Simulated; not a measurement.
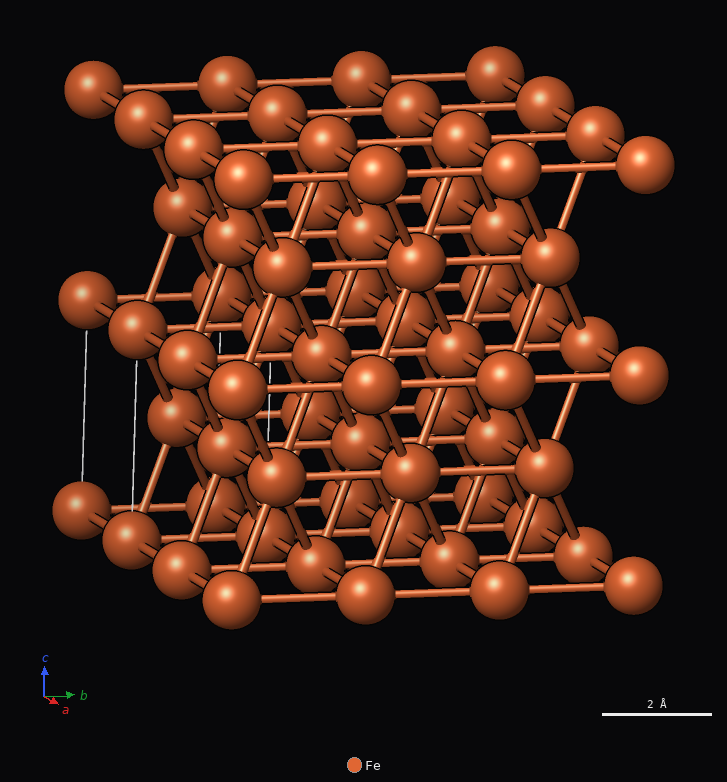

The structure (ball-and-stick view of the reduced cell, repeated 3 × 3 × 2, seen slightly off an axis).

Run report: Fe, single-point calculation

- system: Fe (Fmmm, 2 atoms in the cell)
- method: DFT PBE, scalar-relativistic, plane waves, PAW, spin-polarised

The structure derives from a Materials Project entry. It belongs to a series of runs on one base structure; here: antiferromagnetic, doubled cell, propagation vector (0, 0, 1/2). Figures and captions count atoms from 1; the log counts them from 0 in places.

Input:
```yaml
crystal:
  lattice:
    - [0.0, 1.9417396906, 1.9651051623]
    - [1.4984397099, 0.0, 1.9651051623]
    - [2.9968794198, 3.8834793812, 0.0]
  atoms:
    - { symbol: Fe, position: [0.0, 0.0, 0.0], spin: 4.0 }
    - { symbol: Fe, position: [0.0, 0.0, 0.5], spin: -4.0 }
basis:
  ecutwfc: 420
kpoints:
  mp_grid: { grid: [20, 20, 10] }
hamiltonian:
  xc: pbe
scf:
  occupations: { method: gaussian, width: 0.1 }
  lower_state_search: "off"
output:
  forces: true
  stress: true
  eigenvalues: true
  populations: true
magnetization:
  spin_polarized: true
```

Hardware: 1 thread of Arm Neoverse V2, 24 GiB of memory available, shared host.

Launch command:
```bash
dft run input.yaml --threads 1 --pin off --max-ram 2560MiB --backend cpu --events-out ev --progress --plain --runs-dir out
```

Output:
```
Engine: dft, aarch64-unknown-linux-gnu
Pseudopotentials: kind: paw
Pseudopotential: Fe, paw, valence charge 16, recommended cutoff 420 eV (normal), Fe.paw
Functional definition: PBE
  parameter kappa = 0.804
  parameter beta = 0.06672455060314922
  exchange = pbe_x(kappa = kappa, mu = beta*pi^2/3)
  correlation = pbe_c(beta = beta)
Crystal: 2 atoms, lattice volume = 22.871 Å³
Basis set: ecut = 420 eV, 439 PW (Γ), exchange–correlation on 40×36×72 points (8 copies of the dense FFT grid, shifted against one another)
Bands: 24, of which v1, the nominal top of the filled ones, is band 16 counted from 1 (15 counted from 0)
Symmetry: 2 space group operations
Space group: P-1 (ITA 2), of the structure as read, at distance tolerance 2.8e-5 Å
Magnetic group: BNS 2.7 (UNI 7), of the structure as read, at distance tolerance 2.8e-5 Å
k-points: 2004 of 4000
Non-local potential: Fe, projectors of the file, l = 0: 3, l = 1: 2, l = 2: 3, l = 3: 1
PAW form: soft (Blöchl's): semilocal exchange-correlation on the pseudo side does not see the compensation charge
PAW one-centre angular grid: Fe, 590 points (default); XC on 64 Gauss nodes
Initial density: superposition of atomic densities (chi_scale 0.1, normalization cell)
Starting moments: Σ|m| = 8 μB on 2 of 2 sites
Starting magnetic order: antiferromagnet; a translation exchanges its spin sublattices: spin-degenerate at every k-point
Initial wavefunctions: pseudopotential atomic-orbital guess
Functional: x = pbe(κ = 0.804, μ = 0.2195149727645171), c = pbe(β = 0.06672455060314922)
iter 1 solved again at ethr=2.52e-3 eV; its pass at ethr=3.10e-3 eV (dr2=8.07e-1 eV) is discarded
SCF iter   1: F=—  HF=-8959.891165 eV  |F-HF|=—  |Δ(HF+E_count)|=         —  Δρ=1.19e-1 (↑1.19e-1 ↓1.19e-1)  dr2=8.07e-1  dr2_m=2.66e0  M=0.000 μB ∫|m|=5.513 μB  β_m=0.30  ethr=2.52e-3  ⟨swp⟩=1.2  Hψ=243482  notcnv=0
Mixer restart at iter 1: flushing history
preconditioner: auto → none  [metal: Δε(μ)=0.000 eV  Ē_g=10.340 eV  σ=0.100 eV  W_gap=0.00  n_scr=6 (ndim 8)  ℏωp=31.1 eV  f_vac=0.000  D(μ)=2.06/eV (n_scr^D=22)  sad-step TF]
spin-set hold released at iteration 1 (the charge has settled, or the pull on large starting moments outlasts its swing): the magnetisation degrees of freedom join the quasi-Newton model from the next iteration; the mixer history was flushed
SCF iter   2: F=—  HF=-8960.044968 eV  |F-HF|=—  |Δ(HF+E_count)|=   1.54e-1  Δρ=8.96e-2 (↑8.96e-2 ↓8.96e-2)  dr2=2.12e-1  dr2_m=1.60e0  M=0.000 μB ∫|m|=5.344 μB  β_m=0.65  ethr=2.52e-3  ⟨swp⟩=2.0  Hψ=63535  notcnv=0  defer=1
SCF iter   3: F=—  HF=-8960.759513 eV  |F-HF|=—  |Δ(HF+E_count)|=   7.15e-1  Δρ=6.06e-2 (↑6.06e-2 ↓6.06e-2)  dr2=1.21e0  dr2_m=3.33e-1  M=0.000 μB ∫|m|=4.546 μB  β_m=0.52  ethr=6.63e-4  ⟨swp⟩=3.0  Hψ=110066  notcnv=0  defer=3894
SCF iter   4: F=—  HF=-8960.502666 eV  |F-HF|=—  |Δ(HF+E_count)|=   2.57e-1  Δρ=1.58e-2 (↑1.58e-2 ↓1.58e-2)  dr2=2.79e-2  dr2_m=3.48e-2  M=0.000 μB ∫|m|=4.295 μB  β_m=0.76  ethr=6.63e-4  ⟨swp⟩=3.0  Hψ=101752  notcnv=0  defer=4699
SCF iter   5: F=—  HF=-8960.524368 eV  |F-HF|=—  |Δ(HF+E_count)|=   2.17e-2  Δρ=4.39e-3 (↑4.39e-3 ↓4.39e-3)  dr2=4.49e-3  dr2_m=6.99e-4  M=0.000 μB ∫|m|=4.020 μB  β_m=0.76  ethr=8.71e-5  ⟨swp⟩=2.0  Hψ=95504  notcnv=0  defer=4632
SCF iter   6: F=—  HF=-8960.524068 eV  |F-HF|=—  |Δ(HF+E_count)|=   3.00e-4  Δρ=3.15e-3 (↑3.15e-3 ↓3.15e-3)  dr2=1.67e-3  dr2_m=9.19e-4  M=0.000 μB ∫|m|=4.005 μB  β_m=0.71  ethr=1.40e-5  ⟨swp⟩=2.4  Hψ=76331  notcnv=0  defer=4605
SCF iter   7: F=—  HF=-8960.524129 eV  |F-HF|=—  |Δ(HF+E_count)|=   6.06e-5  Δρ=6.24e-4 (↑6.24e-4 ↓6.24e-4)  dr2=5.72e-5  dr2_m=5.52e-5  M=0.000 μB ∫|m|=3.971 μB  β_m=0.86  ethr=5.23e-6  ⟨swp⟩=2.1  Hψ=59922  notcnv=0  defer=4605
SCF iter   8: F=—  HF=-8960.524221 eV  |F-HF|=—  |Δ(HF+E_count)|=   9.23e-5  Δρ=3.10e-4 (↑3.10e-4 ↓3.10e-4)  dr2=1.62e-5  dr2_m=9.37e-6  M=0.000 μB ∫|m|=3.967 μB  β_m=0.90  ethr=1.79e-7  ⟨swp⟩=2.1  Hψ=69590  notcnv=0  defer=4596
SCF iter   9: F=—  HF=-8960.524233 eV  |F-HF|=—  |Δ(HF+E_count)|=   1.21e-5  Δρ=1.17e-4 (↑1.17e-4 ↓1.17e-4)  dr2=5.00e-6  dr2_m=8.89e-7  M=0.000 μB ∫|m|=3.965 μB  β_m=0.95  ethr=5.08e-8  ⟨swp⟩=2.1  Hψ=68536  notcnv=0  defer=4596
SCF iter  10: F=—  HF=-8960.524234 eV  |F-HF|=—  |Δ(HF+E_count)|=   7.61e-7  Δρ=2.34e-5 (↑2.34e-5 ↓2.34e-5)  dr2=3.89e-8  dr2_m=8.01e-8  M=0.000 μB ∫|m|=3.963 μB  β_m=0.97  ethr=3.13e-10  ⟨swp⟩=7.9  Hψ=226474  notcnv=0
SCF iter  11: F=—  HF=-8960.524234 eV  |F-HF|=—  |Δ(HF+E_count)|=   2.22e-7  Δρ=1.58e-5 (↑1.58e-5 ↓1.58e-5)  dr2=1.11e-7  dr2_m=5.16e-9  M=0.000 μB ∫|m|=3.963 μB  β_m=0.89  ethr=1.22e-10  ⟨swp⟩=5.0  Hψ=195922  notcnv=0
SCF iter  12: F=-8960.524234 eV  HF=-8960.524234 eV  |F-HF|=7.89e-10  |Δ(HF+E_count)|=   1.58e-8  Δρ=2.98e-6 (↑2.98e-6 ↓2.98e-6)  dr2=1.43e-9  dr2_m=5.94e-10  M=0.000 μB ∫|m|=3.963 μB  ethr=1.22e-10  ⟨swp⟩=2.0  Hψ=141346  notcnv=0
SCF 1 converged in 12 iterations: F = -8960.524234 eV  dr2 = 1.43e-9
  greatest PAW one-centre occupation: 1.001 electrons in one spin orbital (limit 2), on the Fe atom at site 1 (counted from 0), in its partial waves of l = 1
```

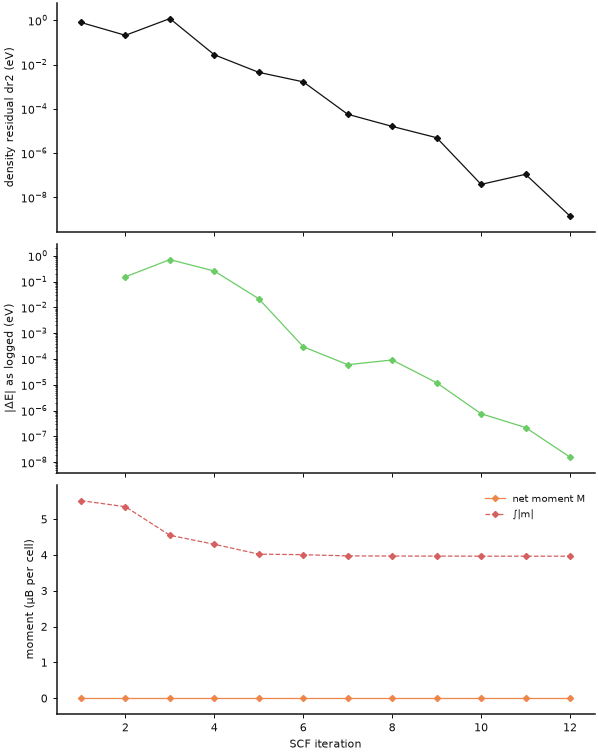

Convergence of the self-consistent field: density residual dr2, size of the energy change and magnetic moment against the SCF iteration. The residual falls unevenly and jumps up by a factor of two or more 2 times on the way down. The net moment stays at 0.0 μB per cell.

```
SCF converged after 12 iterations
Magnetization: 0.0000 μB (16.0000 up, 16.0000 down)
Absolute magnetization: 3.9631 μB (∫|ρ↑−ρ↓|, with the PAW one-centre terms)
Spin contamination: 1.6745 ħ² per cell (⟨S²⟩ above its minimum at these occupations)
Per-site moments (μB) at R_I (Å): [(1.9165717047866355, 1.011733477502028), (-1.9165717047866355, 1.011733477502028)]
Free energy (F): -8960.524234 eV
Harris-Foulkes:  -8960.524234 eV  (|F-HF|=7.89e-10)
Internal energy: -8960.506593 eV  (E = F + TS)
E sigma→0 (E₀):  -8960.515413 eV
Entropy (-TS):   -0.017641 eV (-8.821 meV/atom)
Fermi energy:    18.661316 eV
--- Per-component energies (eV) ---
  E_band       = -429.729862
  E_kinetic    = 700.688759
  E_local      = -4140.812589  (includes V_loc(G=0)·N_el)
  E_nonlocal   = 435.051000
  E_hartree    = 1737.251068
  E_xc         = -235.906903
  E_vxc        = -303.787022  (∫ρ·V_xc dr)
  E_paw        = -2731.009909  (= ΣΔE_a)
  E_vpaw       = -595.374445  (= ΣTr[D̂ρ^β])
  E_aug_tail   = 0.001939  (compensation charges beyond the density's cutoff)
  E_ewald      = -4725.769958
  E_smearing   = -0.017641  (= −TS)
  E_closure    = -0.000000  (closes the sum)
  Σ components = -8960.524234   (vs F -8960.524234, Δ=0.00e0)
--- Forces (eV/Å), atoms counted from 1 ---
  atom   1  Fe     0.00000000     0.00000000     0.00000000
  atom   2  Fe     0.00000000     0.00000000     0.00000000
  max |Σ_I F_I| component: 0.00e0 eV/Å
--- Stress (GPa, compression-positive) ---
       -4.074514       4.383837      -4.759171
        4.383933      -2.168195       4.145123
       -4.759239       4.145117      -4.992228
  P = ⅓ Tr σ = -3.7450 GPa (-37.450 kbar)
--- Band table (eV; the first three rows and the last of 4008) ---
  k-point 0 ↑: bands = ["-69.5665", "-67.3592", "-35.7152", "-35.4074", "-35.3713", "-33.5329", "-33.2312", "-33.1878", "9.9631", "13.9366", "15.7312", "16.6275", "16.7074", "17.3338", "17.4976", "17.5512", "18.6427", "19.5369", "19.9823", "20.0278", "26.0405", "36.9634", "39.4701", "41.5144"]
  k-point 1 ↑: bands = ["-69.5664", "-67.3593", "-35.7134", "-35.4072", "-35.3713", "-33.5352", "-33.2314", "-33.1878", "10.0647", "13.9123", "15.7453", "16.6396", "16.7430", "17.3283", "17.4463", "17.4939", "18.3854", "19.5195", "19.9570", "19.9815", "26.5549", "37.0802", "39.6429", "41.2469"]
  k-point 2 ↑: bands = ["-69.5663", "-67.3595", "-35.7088", "-35.4068", "-35.3713", "-33.5410", "-33.2320", "-33.1878", "10.3646", "13.8042", "15.7834", "16.6287", "16.8545", "17.1193", "17.3482", "17.4403", "17.9311", "19.4743", "19.7772", "19.9658", "27.8746", "37.4264", "40.1284", "40.1449"]
  k-point 2003 ↓: bands = ["-69.5270", "-67.3184", "-35.6882", "-35.6566", "-35.4045", "-33.5363", "-33.5148", "-33.2280", "14.3870", "15.0012", "15.2855", "15.8142", "16.4874", "16.9180", "17.1976", "17.9939", "19.5068", "20.3037", "20.9049", "21.9733", "29.1059", "29.4988", "30.5423", "31.0350"]
--- Löwdin populations: 2 sites ---
  site symbol       q [e]    m [muB]
     0     Fe     15.7747     1.9583
     1     Fe     15.7747    -1.9583
  spilling = 0.014081 (of n_electrons = 32.000000)
```

File populations.tsv:
```
# site	symbol	l	j	q_up	q_dn
# orbitals = lowdin
# n_electrons = 32.000000
# spilling = 0.014081
0	Fe	0_3S	-	0.992725	0.993172
0	Fe	0_4S	-	0.469657	0.462577
0	Fe	1_3P	-	2.998344	2.998179
0	Fe	2_3D	-	4.405778	2.454276
1	Fe	0_3S	-	0.993172	0.992725
1	Fe	0_4S	-	0.462577	0.469657
1	Fe	1_3P	-	2.998179	2.998344
1	Fe	2_3D	-	2.454276	4.405778
```

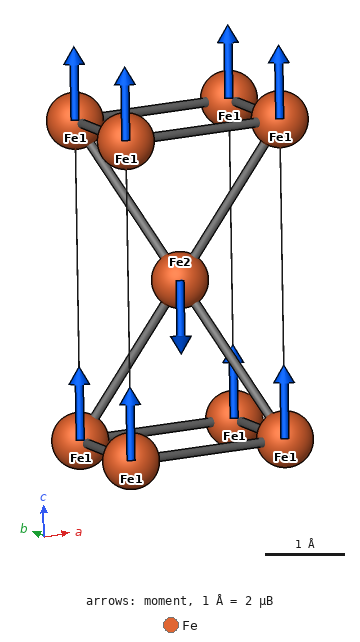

Magnetic moments of the sites as blue arrows (ball-and-stick view of the reduced cell, seen slightly off an axis; atoms are numbered from 1 in the order of the input); small moments hardly show. The run is collinear, so the axis drawn is arbitrary. Site moments: Fe1 (1.92 μB); Fe2 (−1.92 μB). They are counted near the atoms and needn't add up to the moment of the cell.

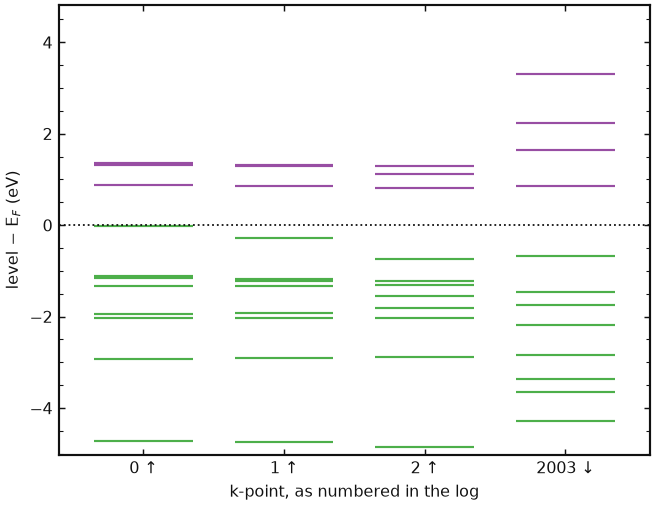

Kohn–Sham levels near the Fermi level (dotted) at the few k-points that the log prints; levels within 0.02 eV of each other stand side by side. The system is metallic on the full mesh.

Summary:

| quantity | value |
| --- | --- |
| outcome | converged |
| space group (tolerance 0.01 Å) | Fmmm (69) |
| electrons treated | 32 |
| free energy | −8960.5242 eV |
| Fermi energy | 18.661 eV |
| gap on the k-point mesh | none (metallic) |
| net moment of the cell | 0.00 μB |
| integrated absolute moment | 3.96 μB |
| pressure | −3.74 GPa |
| largest force (length of the vector) | under 0.001 eV/Å |
| wall time | 93 s |
| peak memory | 1.4 GiB |
